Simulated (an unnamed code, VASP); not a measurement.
**C (Diamond): VASP beside the unnamed code**

One calculation is typed for both programs; each brings its own data sets and cutoff. How far apart do they land?

Main program and level: unnamed code; plane waves, with VASP 6.6.1 beside it; zone-centre phonons at r2SCAN and zone-centre phonons at RPBE.

### Step 1. The starting structure

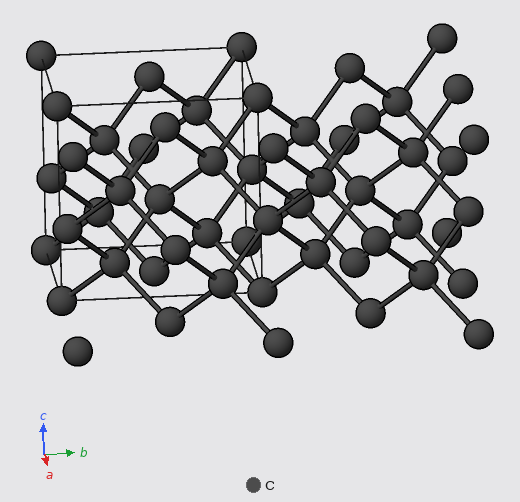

The starting structure, seen slightly off an axis (carbon dark grey). 2×2×1 cells are drawn. This picture shows the conventional cell, with its axes. Bonds to atoms that aren't drawn are left out. Some periodic images of atoms are drawn too.

### Step 2. The unnamed code: zone-centre phonons, r2SCAN

The unnamed code runs on its default PAW (the set named soft_2) files.

Second derivatives magnify differences that forces hide, and they need a tight electronic threshold.

The input, input.yaml:

```yaml
crystal:
  lattice:
    - [0.0, 1.7815724865, 1.7815724865]
    - [1.7815724865, 0.0, 1.7815724865]
    - [1.7815724865, 1.7815724865, 0.0]
  atoms:
    - { symbol: C, position: [0.75, 0.75, 0.75] }
    - { symbol: C, position: [0.5, 0.5, 0.5] }
hamiltonian:
  xc: r2scan
  pseudopotentials: { kind: paw }
kpoints:
  mp_grid: { grid: [14, 14, 14] }
scf:
  occupations: { method: gaussian, width: 0.03 }
phonons:
  method: dfpt
  qpoints: [[0, 0, 0]]
```

On the command line:

```console
dft run input.yaml --threads 4 --pin off --max-ram 9216MiB --backend cpu --events-out ev --progress --plain --runs-dir out
```

Numbers of over 12 decimals in the logs are rounded to 6 here.

The log of the run:

```text
Engine: dft, x86_64-unknown-linux-gnu
Pseudopotentials: kind: paw
Pseudopotential: C, paw, valence charge 4, recommended cutoff 500 eV (meta_gga), C.paw
Functional definition: r2SCAN
  parameter k0 = 0.174
  parameter k1 = 0.065
  parameter a1 = 4.9479
  exchange = r2scan_x(k0 = k0, k1 = k1, a1 = a1)
  correlation = r2scan_c
Crystal: 2 atoms, lattice volume = 11.309 Å³
Basis set: ecut = 500 eV, 283 PW (Γ), exchange–correlation on 100×100×100 points (125 copies of the dense FFT grid, shifted against one another)
Bands: 8, of which v1, the nominal top of the filled ones, is band 4 counted from 1 (3 counted from 0)
Symmetry: 48 space group operations
k-points: 428 of 2744 (irreducible under 4 space group operations, time reversal used)
Non-local potential: C, projectors of the file, l = 0: 2, l = 1: 2, l = 2: 1
PAW form: soft (Blöchl's): semilocal exchange-correlation on the pseudo side does not see the compensation charge
PAW frozen core: C, regenerated for the run's functional (the file was generated under x = pbe(κ = 0.804, μ = 0.219515), c = pbe(β = 0.066725))
PAW one-centre angular grid: C, 302 points (default); XC on 239 of its mesh's 2573 points in the sphere
Initial density: superposition of atomic densities (neutral atoms: chi_scale 0, normalization atom), corrected by the library's trained network
Initial wavefunctions: pseudopotential atomic-orbital guess
Functional: x = r2scan, c = r2scan; τ floored in thin density (d = 2e-4 eV/Å³)
SCF iter   1: F=—  HF=-503.055371 eV  |F-HF|=—  |Δ(HF+E_count)|=         —  Δρ=8.84e-3  dr2=2.38e-3  dr2_τ=3.85e-1  ethr=1.77e-3  ⟨swp⟩=5.4  Hψ=23417  notcnv=0
preconditioner: auto → none  [insulator: Δε(μ)=4.298 eV  Ē_g=20.830 eV  σ=0.030 eV  W_gap=1.00  n_scr=0 (ndim 8)  ℏωp=31.2 eV  f_vac=0.000  D(μ)=0.00/eV (n_scr^D=0)  ε∞_Penn≈3.2]
SCF iter   2: F=—  HF=-503.111381 eV  |F-HF|=—  |Δ(HF+E_count)|=   5.60e-2  Δρ=5.58e-3  dr2=9.72e-4  dr2_τ=5.77e-5  ethr=2.98e-5  ⟨swp⟩=2.0  Hψ=10282  notcnv=0
SCF iter   3: F=—  HF=-503.111408 eV  |F-HF|=—  |Δ(HF+E_count)|=   2.64e-5  Δρ=1.87e-3  dr2=1.17e-4  dr2_τ=1.63e-5  ethr=1.21e-5  ⟨swp⟩=2.5  Hψ=5275  notcnv=0
SCF iter   4: F=—  HF=-503.111441 eV  |F-HF|=—  |Δ(HF+E_count)|=   3.30e-5  Δρ=3.78e-4  dr2=4.80e-6  dr2_τ=3.10e-7  ethr=1.47e-6  ⟨swp⟩=1.5  Hψ=3938  notcnv=0
SCF iter   5: F=—  HF=-503.111443 eV  |F-HF|=—  |Δ(HF+E_count)|=   2.39e-6  Δρ=9.06e-5  dr2=2.79e-7  dr2_τ=3.01e-8  ethr=6.00e-8  ⟨swp⟩=1.5  Hψ=3966  notcnv=0
SCF iter   6: F=—  HF=-503.111443 eV  |F-HF|=—  |Δ(HF+E_count)|=   2.66e-7  Δρ=4.86e-6  dr2=7.54e-10  dr2_τ=1.19e-10  ethr=3.48e-9  ⟨swp⟩=2.2  Hψ=5116  notcnv=0
SCF iter   7: F=-503.111443 eV  HF=-503.111443 eV  |F-HF|=4.55e-12  |Δ(HF+E_count)|=  7.45e-10  Δρ=4.25e-7  dr2=5.75e-12  dr2_τ=9.01e-13  ethr=1.00e-12  ⟨swp⟩=4.4  Hψ=15630  notcnv=0
SCF 1 converged in 7 iterations: F = -503.111443 eV  dr2 = 5.75e-12
  greatest PAW one-centre occupation: 0.659 electrons in one spin orbital (limit 2), on the C atom at site 1 (counted from 0), in its partial waves of l = 0
DFPT response loops at Γ: preconditioner auto → none (the input reference at scf.mixing.eps_inf says where Resta's filter doesn't serve); β = 0.50; Broyden in place of MSR1
SCF converged after 7 iterations
Free energy (F): -503.111443 eV
Harris-Foulkes:  -503.111443 eV  (|F-HF|=4.55e-12)
Internal energy: -503.111443 eV  (E = F + TS)
E sigma→0 (E₀):  -503.111443 eV
Fermi energy:    15.521289 eV
--- Per-component energies (eV) ---
  E_band       = 30.551204
  E_kinetic    = 184.348579
  E_local      = -120.922518  (includes V_loc(G=0)·N_el)
  E_nonlocal   = 52.556786
  E_hartree    = 26.637630
  E_xc         = -95.916718
  E_vxc        = -132.544116  (∫ρ·V_xc dr)
  E_paw        = -201.453224  (= ΣΔE_a)
  E_vpaw       = -13.156860  (= ΣTr[D̂ρ^β])
  E_aug_tail   = 0.000008  (compensation charges beyond the density's cutoff)
  E_vtau       = 6.994073  (kinetic-family band-sum trace: ∫τ·v_τ [+ j·A + Jᵃ·Aᵃ] dr)
  E_ewald      = -348.312438
  E_core_change = -0.049547  (= ΣΔE_core)
  E_smearing   = -0.000000  (= −TS)
  E_closure    = -0.000000  (closes the sum)
  Σ components = -503.111443   (vs F -503.111443, Δ=0.00e0)
--- Band table (eV; the first three rows and the last of 428) ---
  k-point 0: bands = ["-9.3714", "13.3432", "13.3432", "13.3432", "19.2318", "19.2318", "19.2318", "27.1888"]
  k-point 1: bands = ["-9.2236", "12.3425", "13.0841", "13.0841", "19.5715", "19.5715", "19.8264", "27.3395"]
  k-point 2: bands = ["-8.7815", "10.1648", "12.4816", "12.4816", "20.3670", "20.3670", "20.8325", "27.7819"]
  k-point 427: bands = ["-0.3832", "1.1763", "4.1656", "5.5832", "23.7384", "24.6937", "26.6703", "26.9796"]
--- Phonons (Γ-DFPT): 1 representative perturbation + reference, on 428 of 2744 k-points (Σ response iterations 5) ---
  k mesh reduced under 4 symmetry operations, with k and −k counted as one. Each operation leaves every solved perturbation unchanged. A smaller set is not considered because the functional reads the kinetic-energy density
  ASR residual: 2.885e-4 → 0.000e0 eV/Å²; symmetrization residual: 4.974e-14 eV/Å²
  ASR residual per site (eV/Å²): 2.88e-4 2.88e-4
  Γ frequencies (cm⁻¹): 0.00 0.00 0.00 1320.84 1320.84 1320.84
  non-analytic LO–TO correction: not included (Born effective charges unavailable; polar crystals: no LO–TO splitting at Γ)
--- Phonons (arbitrary-q DFPT): 1 explicit q-point ---
  q = [0, 0, 0] (of the zone-centre solve; hermiticity 5.41e-16, symmetrization 9.22e-16): 0.00 0.00 0.00 1320.84 1320.84 1320.84
  sum rule: each row above includes the acoustic sum rule's correction from the zone centre's row sums; it moved no ω² by more than (2.56 cm⁻¹)²
```

It took 2.5 s on 4 threads of Intel Xeon 6975P-C (Granite Rapids), shared host; peak memory 0.64 GiB; 9 s of CPU time.

Reading the cycles: dr2 is the Hartree energy of the density residual (eV), the measure of convergence; HF is the Harris–Foulkes estimate of the energy, which meets the free energy F at convergence.

### Step 3. VASP: zone-centre phonons, r2SCAN

The same cell, functional, mesh and smearing now go to VASP, with its own data sets and cutoff.

Lines of VASP's logs that name or quote its potential files are left out.

The input, INCAR:

```
SYSTEM = C
PREC = Accurate
ENCUT = 520
EDIFF = 1E-08
NELM = 100
ISMEAR = 0
SIGMA = 0.03
LREAL = .FALSE.
ALGO = Normal
METAGGA = R2SCAN
LASPH = .TRUE.
NBANDS = 10
LORBIT = 11
LWAVE = .FALSE.
LCHARG = .FALSE.
KPAR = 8
IBRION = 6
NFREE = 2
POTIM = 0.015
NSW = 1
ISIF = 2
```

The input, POSCAR:

```
C
1.0
    0.0000000000      1.7815724865      1.7815724865
    1.7815724865      0.0000000000      1.7815724865
    1.7815724865      1.7815724865      0.0000000000
C
2
Direct
    0.7500000000      0.7500000000      0.7500000000
    0.5000000000      0.5000000000      0.5000000000
```

The input, KPOINTS:

```
Automatic mesh
0
Gamma
14 14 14
0 0 0
```

PAW data sets: C (PBE family, release 64).

On the command line:

```console
mpirun -np 8 vasp_std
```

The log of the run:

```text
[banner, memory and clock lines left out]
running    8 mpi-ranks, on    1 nodes
 distrk:  each k-point on    1 cores,    8 groups
 distr:  one band on    1 cores,    1 groups

 POSCAR found type information on POSCAR C
 POSCAR found :  1 types and       2 ions
|                                                                             |
|           W    W    AA    RRRRR   N    N  II  N    N   GGGG   !!!           |
|           W    W   A  A   R    R  NN   N  II  NN   N  G    G  !!!           |
|           W    W  A    A  R    R  N N  N  II  N N  N  G       !!!           |
|           W WW W  AAAAAA  RRRRR   N  N N  II  N  N N  G  GGG   !            |
|           WW  WW  A    A  R   R   N   NN  II  N   NN  G    G                |
|           W    W  A    A  R    R  N    N  II  N    N   GGGG   !!!           |
|                                                                             |
|     For optimal performance we recommend to set                             |
|       NCORE = 2 up to number-of-cores-per-socket                            |
|     NCORE specifies how many cores store one orbital (NPAR=cpu/NCORE).      |
|     This setting can greatly improve the performance of VASP for DFT.       |
|     The default, NCORE=1 might be grossly inefficient on modern             |
|     multi-core architectures or massively parallel machines. Do your        |
|     Unfortunately you need to use the default for GW and RPA                |
|     calculations (for HF NCORE is supported but not extensively tested      |
|     yet).                                                                   |
|                                                                             |

|                                                                             |
|               ----> ADVICE to this user running VASP <----                  |
|                                                                             |
|     You enforced a specific xc type in the INCAR file but a different       |
|     [... a line on the potential file left out ...]
|     I HOPE YOU KNOW WHAT YOU ARE DOING!                                     |
|                                                                             |

 LDA part: xc-table for (None), standard interpolation
 POSCAR, INCAR and KPOINTS ok, starting setup
 FFT: planning ... GRIDC
 FFT: planning ... GRID_SOFT
 FFT: planning ... GRID
 WAVECAR not read
 entering main loop
       N       E                     dE             d eps       ncg     rms          rms(c)
DAV:   1    -0.193974982448E+01   -0.19397E+01   -0.49234E+03  2208   0.789E+02
DAV:   2    -0.215984414912E+02   -0.19659E+02   -0.19145E+02  2904   0.132E+02
DAV:   3    -0.219484234467E+02   -0.34998E+00   -0.34891E+00  2432   0.139E+01
DAV:   4    -0.219491421195E+02   -0.71867E-03   -0.71864E-03  2280   0.725E-01
DAV:   5    -0.219491429398E+02   -0.82031E-06   -0.82034E-06  2374   0.243E-02    0.515E+00
DAV:   6    -0.197538934616E+02    0.21952E+01   -0.26568E-01  2292   0.405E+00    0.385E+00
DAV:   7    -0.196561199621E+02    0.97773E-01   -0.26004E-01  2270   0.393E+00    0.768E-01
DAV:   8    -0.196570182741E+02   -0.89831E-03   -0.36175E-03  2324   0.569E-01    0.400E-01
DAV:   9    -0.196573753248E+02   -0.35705E-03   -0.15389E-04  2252   0.155E-01    0.127E-02
DAV:  10    -0.196573756015E+02   -0.27668E-06   -0.29394E-06  2448   0.149E-02    0.674E-03
DAV:  11    -0.196573757646E+02   -0.16307E-06   -0.74831E-07  2278   0.832E-03    0.563E-04
DAV:  12    -0.196573757250E+02    0.39587E-07   -0.84488E-09  1840   0.770E-04    0.486E-04
DAV:  13    -0.196573757240E+02    0.97350E-09   -0.20462E-10  1126   0.160E-04
   1 F= -.19657376E+02 E0= -.19657376E+02  d E =-.782629E-15
 Found     1 degrees of freedom:
 Finite differences POTIM= 0.01500 DOF=   1
 bond charge predicted
       N       E                     dE             d eps       ncg     rms          rms(c)
DAV:   1    -0.196524021156E+02    0.49736E-02   -0.50205E-01  8576   0.574E+00    0.119E-01
DAV:   2    -0.196530653364E+02   -0.66322E-03   -0.32015E-03  9876   0.556E-01    0.748E-02
DAV:   3    -0.196530259746E+02    0.39362E-04   -0.23997E-04  9290   0.128E-01    0.725E-03
DAV:   4    -0.196530254945E+02    0.48008E-06   -0.10180E-05  9668   0.316E-02    0.442E-03
DAV:   5    -0.196530252232E+02    0.27133E-06   -0.14058E-06  9146   0.975E-03    0.329E-04
DAV:   6    -0.196530252382E+02   -0.15013E-07   -0.60668E-08  9594   0.229E-03    0.216E-04
DAV:   7    -0.196530252359E+02    0.22910E-08   -0.11463E-09  4682   0.327E-04
   2 F= -.19653025E+02 E0= -.19653025E+02  d E =-.996668E-39
 Finite differences progress:
  Degree of freedom:   1/  1
  Displacement:        1/  2
  Total:               1/  2
 bond charge predicted
       N       E                     dE             d eps       ncg     rms          rms(c)
DAV:   1    -0.196510471067E+02    0.19781E-02   -0.12029E+00  8596   0.832E+00    0.237E-01
DAV:   2    -0.196531861668E+02   -0.21391E-02   -0.76997E-03  9640   0.829E-01    0.149E-01
DAV:   3    -0.196530286289E+02    0.15754E-03   -0.95095E-04  9246   0.254E-01    0.143E-02
DAV:   4    -0.196530258464E+02    0.27825E-05   -0.37654E-05  9584   0.605E-02    0.860E-03
DAV:   5    -0.196530252072E+02    0.63922E-06   -0.51048E-06  9188   0.185E-02    0.611E-04
DAV:   6    -0.196530252204E+02   -0.13242E-07   -0.21639E-07  9708   0.426E-03    0.367E-04
DAV:   7    -0.196530252233E+02   -0.28267E-08   -0.48955E-09  5414   0.694E-04
   3 F= -.19653025E+02 E0= -.19653025E+02  d E =-.100270E-38
 Finite differences progress:
  Degree of freedom:   1/  1
  Displacement:        2/  2
  Total:               2/  2
```

From OUTCAR (step 3):

```text
ion  position               nearest neighbor table
   1  0.750  0.750  0.750-   2 1.54   2 1.54   2 1.54   2 1.54
   2  0.500  0.500  0.500-   1 1.54   1 1.54   1 1.54   1 1.54

  LATTYP: Found a face centered cubic cell.
 ALAT       =     3.5631449730

 Subroutine GETGRP returns: Found 48 space group operations
 (whereof 24 operations were pure point group operations)

The static configuration has the point symmetry T_d .
 The point group associated with its full space group is O_h .

 Found    104 irreducible k-points:

   k-points           NKPTS =    104   k-points in BZ     NKDIM =    104   number of bands    NBANDS=     10

   dimension x,y,z NGX =    20 NGY =   20 NGZ =   20
   dimension x,y,z NGXF=    40 NGYF=   40 NGZF=   40

   ENCUT  =  520.0 eV  38.22 Ry    6.18 a.u.   4.68  4.68  4.68*2*pi/ulx,y,z

   NELECT =       8.0000    total number of electrons

 k-points in reciprocal lattice and weights: Automatic mesh
   0.00000000  0.00000000  0.00000000       0.000
   0.07142857  0.00000000  0.00000000       0.003
   0.14285714  0.00000000  0.00000000       0.003
   0.21428571  0.00000000  0.00000000       0.003
   0.28571429  0.00000000  0.00000000       0.003
   0.35714286  0.00000000  0.00000000       0.003
   0.42857143  0.00000000  0.00000000       0.003
   0.50000000  0.00000000  0.00000000       0.001
   0.07142857  0.07142857  0.00000000       0.002
[...]
-0.28571429  0.42857143  0.21428571       0.009
  -0.28571429  0.50000000  0.21428571       0.004

 average (electrostatic) potential at core
       1 -47.4030       2 -47.4031

 E-fermi :  10.2653

 k-point     1 :       0.0000    0.0000    0.0000
  band No.  band energies     occupation
      1     -12.9810      2.00000
      2       9.5129      2.00000
      3       9.7602      2.00000
      4      10.0007      2.00000
      5      15.3902      0.00000
      6      15.5965      0.00000
      7      15.8139      0.00000
      8      23.6465      0.00000
      9      30.1903      0.00000
    ...

 k-point     2 :       0.0714    0.0000    0.0000
  band No.  band energies     occupation
      1     -12.8330      2.00000
      2       8.6091      2.00000
      3       9.4298      2.00000
      4       9.7209      2.00000
      5      15.7474      0.00000
      6      15.9831      0.00000
      7      16.3458      0.00000
      8      23.7991      0.00000
      9      30.4432      0.00000
    ...

 k-point     3 :       0.1429    0.0000    0.0000
  band No.  band energies     occupation
      1     -12.3905      2.00000
      2       6.4764      2.00000
      3       8.8092      2.00000
      4       9.0843      2.00000
      5      16.5677      0.00000
      6      16.8164      0.00000
      7      17.3163      0.00000
      8      24.2459      0.00000
      9      31.0287      0.00000
    ...

  Total        0.0047639      0.0086507      0.0086507      0.0000000      0.0363627      0.0000000
  in kB        0.6748951      1.2255224      1.2255224      0.0000000      5.1514181      0.0000000
  external PRESSURE =       1.0419799 kB  Pullay stress =       0.0000000 kB

  energy-cutoff  :      520.00
  volume of cell :       11.31
      direct lattice vectors                 reciprocal lattice vectors
     0.000000000  1.781572486  1.781572486    -0.280650944  0.280650944  0.280650944
     1.781572486  0.000000000  1.781572486     0.280650944 -0.280650944  0.280650944
     1.781572486  1.781572486  0.000000000     0.280650944  0.280650944 -0.280650944

 POSITION                                       TOTAL-FORCE (eV/Angst)
 -----------------------------------------------------------------------------------
      2.65736      2.67236      2.67236         0.579967      0.000000      0.000000
      1.78157      1.78157      1.78157        -0.579967      0.000000      0.000000
 -----------------------------------------------------------------------------------
    total drift:                               -0.000010     -0.000000     -0.000000

  FREE ENERGIE OF THE ION-ELECTRON SYSTEM (eV)
  ---------------------------------------------------
  free  energy   TOTEN  =       -19.6530252233 eV

  energy  without entropy=      -19.6530252233  energy(sigma->0) =      -19.65302522

 Eigenvectors and eigenvalues of the dynamical matrix
 ----------------------------------------------------

   1 f  =   39.666850 THz   249.234171 2PiTHz 1323.143705 cm-1   164.048838 meV
             X         Y         Z           dx          dy          dz
      2.672359  2.672359  2.672359     0.000000   -0.707107    0.000000
      1.781572  1.781572  1.781572     0.000000    0.707107    0.000000

   2 f  =   39.666850 THz   249.234171 2PiTHz 1323.143705 cm-1   164.048838 meV
             X         Y         Z           dx          dy          dz
      2.672359  2.672359  2.672359    -0.707107    0.000000    0.000000
      1.781572  1.781572  1.781572     0.707107    0.000000    0.000000

   3 f  =   39.666850 THz   249.234171 2PiTHz 1323.143705 cm-1   164.048838 meV
             X         Y         Z           dx          dy          dz
      2.672359  2.672359  2.672359     0.000000    0.000000   -0.707107
      1.781572  1.781572  1.781572     0.000000    0.000000    0.707107

   4 f  =    0.000000 THz     0.000000 2PiTHz    0.000000 cm-1     0.000000 meV
             X         Y         Z           dx          dy          dz
      2.672359  2.672359  2.672359     0.707107    0.000000    0.000000
      1.781572  1.781572  1.781572     0.707107    0.000000    0.000000

   5 f  =    0.000000 THz     0.000000 2PiTHz    0.000000 cm-1     0.000000 meV
             X         Y         Z           dx          dy          dz
      2.672359  2.672359  2.672359     0.000000    0.707107    0.000000
      1.781572  1.781572  1.781572     0.000000    0.707107    0.000000

   6 f  =    0.000000 THz     0.000000 2PiTHz    0.000000 cm-1     0.000000 meV
             X         Y         Z           dx          dy          dz
      2.672359  2.672359  2.672359     0.000000    0.000000    0.707107
      1.781572  1.781572  1.781572     0.000000    0.000000    0.707107

 ELASTIC MODULI CONTR FROM IONIC RELAXATION (kBar)
 Direction    XX          YY          ZZ          XY          YZ          ZX
 --------------------------------------------------------------------------------
 XX           0.0000      0.0000      0.0000      0.0000      0.0000      0.0000
 YY           0.0000      0.0000      0.0000      0.0000      0.0000      0.0000
 ZZ           0.0000      0.0000      0.0000      0.0000      0.0000      0.0000
 XY           0.0000      0.0000      0.0000    -21.5563      0.0000      0.0000
 YZ           0.0000      0.0000      0.0000      0.0000    -21.5563      0.0000
 ZX           0.0000      0.0000      0.0000      0.0000      0.0000    -21.5563
 --------------------------------------------------------------------------------

 total charge
# of ion       s       p       d       tot
------------------------------------------
    1        0.846   1.741   0.000   2.587
    2        0.846   1.741   0.000   2.587
--------------------------------------------------
tot          1.693   3.482   0.000   5.175

[... 3 further parts left out ...]
```

### Step 4. Differences

Known differences besides the PAW data sets themselves: VASP keeps PBE cores, the unnamed code makes them for the functional; the cutoff is 500 eV in the unnamed code and 520 eV in VASP; VASP uses finite displacements, the unnamed code perturbation theory. Total energies have different zeros and are not compared.

Compared:

```
          quantity  unnamed   VASP  difference
mode 4 to 6 (cm⁻¹)  1320.8  1323.1     -0.17 %
```

[end of part 1 of 2]

[Lines on the potential files, build, host, timing and source positions are cut from VASP's logs without a mark.]

[Logs are printed without paths, hosts, clocks, repeated set-up lines and the standing remarks that a program may print on its own settings, such as how far it seeks lower states.]

[Hosts, paths, dates, database ids (printed as entryN), source tags and the programs' standing remarks are cut or masked in the printed files.]
